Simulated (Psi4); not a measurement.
# SVWN5/def2-SVPD run of CHCl2F (dichlorofluoromethane)

What is the vertical singlet–triplet gap of CHCl2F (dichlorofluoromethane) at SVWN5/def2-SVPD? 

The calculation is run with Psi4 1.11.

1 further run of the same task is left out (set aside as unsound or not needed).

**What was measured.**

From NIST CCCBDB, for the gas: dipole moment 1.29 D.

The results are compared with them further down.

## 1. The molecule

CHCl2F has 5 atoms, charge 0, and is taken as a singlet. SMILES: `FC(Cl)Cl`. The coordinates come from a PBE0-D4/def2-TZVP relaxation.

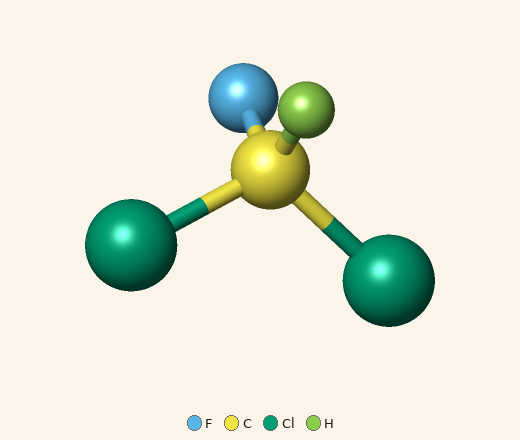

The structure, seen from a chosen angle (fluorine blue, carbon yellow, chlorine teal, hydrogen green).

## 2. Energy and forces at SVWN5/def2-SVPD

Input file calc.py:

```python
import psi4

psi4.set_memory('1600 MB')
psi4.set_num_threads(1)
psi4.core.set_output_file('output.dat', False)

mol = psi4.geometry("""
0 1
F
C 1 1.340442
Cl 2 1.759121 1 109.44472
Cl 2 1.759127 1 109.44475 3 122.53864
H 2 1.087692 1 109.65805 3 -118.72859
units angstrom
symmetry c1
no_reorient
no_com
""")

psi4.set_options({
    'basis': 'def2-SVPD',
    'puream': True,
    'e_convergence': 1e-09,
    'd_convergence': 1e-08,
    'scf_type': 'pk',
    'dft_radial_points': 99,
    'dft_spherical_points': 590,
})

result, w = psi4.gradient("scf", dft_functional={"name": "SVWN5", "x_functionals": {"LDA_X": {}}, "c_functionals": {"LDA_C_VWN": {}}}, molecule=mol, return_wfn=True)
psi4.oeprop(w, "MULLIKEN_CHARGES", "WIBERG_LOWDIN_INDICES", "DIPOLE")
print('gradient / Eh bohr^-1')
print(result.np.round(6))
print(f'energy = {w.energy():.10f} Eh')
```

The run is started by

```sh
$ python calc.py
```

output.dat:

```text
[...]
  Running in c1 symmetry.
[...]
  Nuclear repulsion =  211.954273436099840
[...]
  Multiplicity = 1
[...]
  Nalpha       = 25
  Nbeta        = 25
[...]
    Number of basis functions: 105
[...]
   @RKS iter   1: -1054.55581558250287    1.15644e-01   3.64141e-03 ADIIS/DIIS
[...]
   @RKS iter  11: -1054.62584627609476   -3.41061e-12   4.71782e-09 DIIS
[...]
    Orbital Energies [Eh]
    ---------------------
    Doubly Occupied:
       1A   -100.318896     2A   -100.318827     3A    -24.155786
       4A     -9.991969     5A     -9.178284     6A     -9.178213
       7A     -7.045825     8A     -7.045806     9A     -7.033677
      10A     -7.033675    11A     -7.033423    12A     -7.033397
      13A     -1.155032    14A     -0.847689    15A     -0.786291
      16A     -0.621059    17A     -0.531021    18A     -0.497793
      19A     -0.489931    20A     -0.380945    21A     -0.378304
      22A     -0.329739    23A     -0.307276    24A     -0.303864
      25A     -0.292505
[...]
  @RKS Final Energy: -1054.62584627609476
   => Energetics <=
    Nuclear Repulsion Energy =            211.9542734360998395
    One-Electron Energy =               -1881.9612045903813851
    Two-Electron Energy =                 684.0437458090893870
    DFT Exchange-Correlation Energy =     -68.6626609309024616
    Empirical Dispersion Energy =           0.0000000000000000
    VV10 Nonlocal Energy =                  0.0000000000000000
    Total Energy =                      -1054.6258462760947623
[...]
  -Total Gradient:
     Atom            X                  Y                   Z
    ------   -----------------  -----------------  -----------------
       1       -0.000500922156     0.000273746429    -0.002286463346
       2       -0.009516448813     0.005217561396     0.008175128879
       3       -0.000015508468     0.002177893286    -0.000429178351
       4       -0.001838730892    -0.001157579617    -0.000428110782
       5        0.011875576671    -0.006513798483    -0.005053573667
[...]
 Multipole Moments:
 ------------------------------------------------------------------------------------
     Multipole            Electronic (a.u.)      Nuclear  (a.u.)        Total (a.u.)
 ------------------------------------------------------------------------------------
 L = 1.  Multiply by 2.5417464519 to convert [e a0] to [Debye]
 Dipole X            :          0.8842960           -1.2574498           -0.3731538
 Dipole Y            :         -0.4847149            0.6892668            0.2045519
 Dipole Z            :         -0.5959452            0.8210959            0.2251507
 Magnitude           :                                                    0.4814334
[...]
  Mulliken Charges: (a.u.)
   Center  Symbol    Alpha    Beta     Spin     Total
       1     F     4.63810  4.63810  0.00000 -0.27620
       2     C     2.72742  2.72742  0.00000  0.54517
       3    CL     8.59936  8.59936  0.00000 -0.19872
       4    CL     8.59936  8.59936  0.00000 -0.19871
       5     H     0.43577  0.43577  0.00000  0.12846
   Total alpha = 25.00000, Total beta = 25.00000, Total charge = -0.00000
  Wiberg Bond Indices using Orthogonal Lowdin Orbitals:
[...]
```

The script printed:

```text
gradient / Eh bohr^-1
[[-5.0100e-04  2.7400e-04 -2.2860e-03]
 [-9.5160e-03  5.2180e-03  8.1750e-03]
 [-1.6000e-05  2.1780e-03 -4.2900e-04]
 [-1.8390e-03 -1.1580e-03 -4.2800e-04]
 [ 1.1876e-02 -6.5140e-03 -5.0540e-03]]
energy = -1054.6258462761 Eh
```

Run time: 20 s. Hardware: 1 thread of Intel Xeon Platinum 8259CL at 2.50GHz (Skylake/Cascade Lake), shared host; peak memory 0.63 GiB.

## 3. The triplet at the same level

Input file chcl2f.dat:

```
memory 1600 MB

molecule {
  0 3
  F     -0.590600     0.132500     1.230400
  C      0.006400     0.099400     0.030700
  Cl     1.459900    -0.886800     0.126900
  Cl    -1.120400    -0.525200    -1.167100
  H      0.294600     1.106400    -0.262500
  symmetry c1
}

set {
  basis                def2-SVPD
  reference            uks
  puream               true
  e_convergence        1e-09
  d_convergence        1e-08
  scf_type             pk
  dft_radial_points    99
  dft_spherical_points 590
  maxiter              100
}

result, w = gradient("scf", dft_functional={"name": "SVWN5", "x_functionals": {"LDA_X": {}}, "c_functionals": {"LDA_C_VWN": {}}}, return_wfn=True)
oeprop(w, "QUADRUPOLE", "DIPOLE", "MULLIKEN_CHARGES", title="SCF")
print_variables()
```

The run is started by

```sh
$ psi4 chcl2f.dat chcl2f.out -n 1
```

chcl2f.out, shortened:

```text
[...]
  Running in c1 symmetry.
[...]
  Nuclear repulsion =  211.954260524294256
[...]
  Multiplicity = 3
[...]
  Nalpha       = 26
  Nbeta        = 24
[...]
    Number of basis functions: 105
[...]
   @UKS iter   1: -1054.27334936458215    3.98110e-01   4.66960e-03 ADIIS/DIIS
[...]
   @UKS iter  18: -1054.39412015540256   -7.27596e-12   3.31182e-09 DIIS
[...]
   @S^2 Observed:                2.001587195E+00
[...]
  @UKS Final Energy: -1054.39412015540256
   => Energetics <=
    Nuclear Repulsion Energy =            211.9542605242942557
    One-Electron Energy =               -1880.9881209913050952
    Two-Electron Energy =                 683.2903399500571595
    DFT Exchange-Correlation Energy =     -68.6505996384488668
    Empirical Dispersion Energy =           0.0000000000000000
    VV10 Nonlocal Energy =                  0.0000000000000000
    Total Energy =                      -1054.3941201554025611
[...]
  -Total Gradient:
     Atom            X                  Y                   Z
    ------   -----------------  -----------------  -----------------
       1        0.002475272300     0.001837584008    -0.004420190671
       2        0.015529295384    -0.064472001043    -0.049001813630
       3       -0.062705358132     0.048795234128    -0.002935516735
       4        0.049034293826     0.033136407798     0.053103051619
       5       -0.004343781958    -0.019301682192     0.003273725087
[...]
 Multipole Moments:
 ------------------------------------------------------------------------------------
     Multipole            Electronic (a.u.)      Nuclear  (a.u.)        Total (a.u.)
 ------------------------------------------------------------------------------------
 L = 1.  Multiply by 2.5417464519 to convert [e a0] to [Debye]
 Dipole X            :         -0.4183267            0.5410048            0.1226781
 Dipole Y            :         -1.0320167            1.4021284            0.3701116
 Dipole Z            :          0.5457815           -0.6868901           -0.1411086
 Magnitude           :                                                    0.4146615
 L = 2.  Multiply by 1.3450342976 to convert [e a0^2] to [Debye ang]
 Quadrupole XX       :       -246.0287236          217.0770557          -28.9516680
 Quadrupole XY       :         43.3620596          -43.0050172            0.3570425
[...]
  Mulliken Charges: (a.u.)
   Center  Symbol    Alpha    Beta     Spin     Total
[...]
```

Run time: 42 s. Hardware: 1 thread of Intel Xeon Platinum 8259CL at 2.50GHz (Skylake/Cascade Lake), shared host; peak memory 0.64 GiB.

## 4. Results

At SVWN5/def2-SVPD:

```
                                        quantity           value
                           singlet: total energy  -1054.62585 Eh
                          singlet: dipole moment          1.22 D
                            singlet: HOMO energy        -7.96 eV
                            singlet: LUMO energy        -1.72 eV
                          singlet: HOMO–LUMO gap         6.24 eV
               singlet: largest force on an atom      0.743 eV/Å
                           triplet: total energy  -1054.39412 Eh
                          triplet: dipole moment          1.05 D
     triplet: HOMO energy (highest over α and β)        -1.98 eV
                                   triplet: ⟨S²⟩           2.002
               triplet: largest force on an atom      4.240 eV/Å
vertical energy of the triplet above the singlet        6.306 eV
```

What this shows: At this shape the triplet lies 6.31 eV (145 kcal/mol) above the singlet. The largest force (singlet) is 0.74 eV/Å: the shape isn't a stationary point for this species at this level. At SVWN5/def2-SVPD: The measured dipole moment is 1.29 D (NIST CCCBDB); the computed value is 0.07 D (5 %) too low.
